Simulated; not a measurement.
**Run report: C4H5 (charge −1), single-point calculation**

The run: single-point calculation of C4H5, charge −1. Method and program: RKS wB97M-V/def2-TZVPPD.

The geometry comes from this level: PBE0-D4/def2-TZVPD.

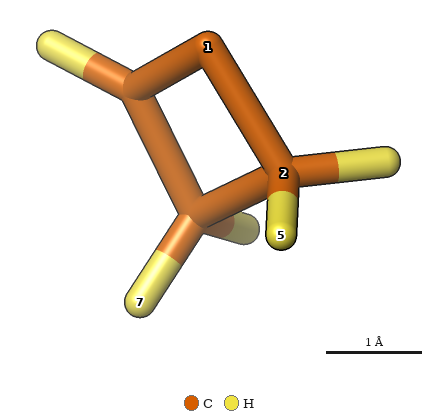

Fig. 1: The structure (stick view, seen at a tilt; atoms are numbered from 1 in the order of the input). Bond lengths as drawn: C–C 1.36 to 1.56 Å and C–H 1.10 to 1.11 Å.

## Key numbers

| quantity | value |
| --- | --- |
| outcome | converged |
| total energy | −4225.8940 eV |
| SCF solution under orbital rotations | stable |
| hardware | 2 threads of Arm Neoverse V2, 23 GiB of memory available, shared host |
| wall time | 13 s (CPU time 25 s) |
| peak memory | 0.64 GiB |

## Input
```yaml
crystal:
  periodic: [false, false, false]
  atoms:
    - {symbol: C, position_ang: [-0.656642, 0.919952, -0.002521]}
    - {symbol: C, position_ang: [0.864262, 0.580238, 0.012628]}
    - {symbol: C, position_ang: [0.521809, -0.914532, 0.238576]}
    - {symbol: C, position_ang: [-0.897046, -0.407152, 0.196653]}
    - {symbol: H, position_ang: [1.439346, 1.048862, 0.826562]}
    - {symbol: H, position_ang: [1.400101, 0.793304, -0.925630]}
    - {symbol: H, position_ang: [0.886749, -1.344707, 1.189668]}
    - {symbol: H, position_ang: [0.846779, -1.600546, -0.565504]}
    - {symbol: H, position_ang: [-1.834002, -0.969291, 0.299990]}
basis:
  gaussian: {orbitals: "def2-TZVPPD.json"}
total_charge: -1
hamiltonian: {xc: {name: wB97M-V}}
```

Command:
```bash
dft run in.yaml --threads 2 --pin off --events-out ev --progress --plain --max-ram 4352MiB
```

## The program's output
```
Functional definition: wB97M-V
  name "wB97M-V"
  cite "Mardirossian & Head-Gordon, J. Chem. Phys. 144, 214110 (2016) doi:10.1063/1.4952647"
  cite "Becke, J. Chem. Phys. 107, 8554 (1997) doi:10.1063/1.475007"
  cite "Vydrov & Van Voorhis, J. Chem. Phys. 133, 244103 (2010) doi:10.1063/1.3521275"
  # Of w^i u^j: cxij and so on, Table III.
  parameter omega = 0.3/bohr
  parameter cx = 0.15
  parameter cx01 = 1.007
  parameter cx10 = 0.259
  parameter css00 = 0.443
  parameter css04 = -1.437
  parameter css10 = -4.535
  parameter css20 = -3.390
  parameter css43 = 4.278
  parameter cos00 = 1.000
  parameter cos10 = 1.358
  parameter cos20 = 2.924
  parameter cos21 = -8.812
  parameter cos60 = -1.390
  parameter cos61 = 9.142
  parameter b = 6.0
  parameter c = 0.01
  gx(w, u) = 1 - cx + cx01*u + cx10*w
  gss(w, u) = css00 + css04*u^4 + css10*w + css20*w^2 + css43*w^4*u^3
  gos(w, u) = cos00 + cos10*w + (cos20 + cos21*u)*w^2 + (cos60 + cos61*u)*w^6
  exchange = spin_sum(e_x_unif_sr(omega)*gx(b97_w, b97_u_x)) + cx*exact_x_sr(omega) + exact_x_lr(omega)
  correlation = spin_sum(e_c_pw_mod_same_spin*gss(b97_w, b97_u_same))
      + integral(e_c_pw_mod_opposite_spin*gos(b97_w_opposite, b97_u_opposite)) + vv10(b, c)
991 factors; their error is unknown
318 factors; integrals over basis functions are off by at most 2.0e-5 eV
mean field evaluation 1: about -4223.7060 eV, gradient 2.8e1 eV
mean field evaluation 2: about -4224.3023 eV, gradient 2.5e1 eV
mean field evaluation 4: about -4225.9073 eV, gradient 1.5e0 eV
mean field evaluation 8: about -4225.9244 eV, gradient 4.0e-2 eV
mean field evaluation 16: about -4225.8940 eV, gradient 1.9e-4 eV
mean field -4225.89398952 eV, -155.2987397012 hartree, gradient 8.1e-5 eV, S^2 0.000000; 0 other end points of the search recorded, 0 dependent functions left out
reference -4225.89404845 eV, -155.2987418665 hartree; 15, 15 occupied and 218, 218 virtual orbitals, 991 factors
Total energy: -4225.89404845 eV, -155.2987418665 hartree
```
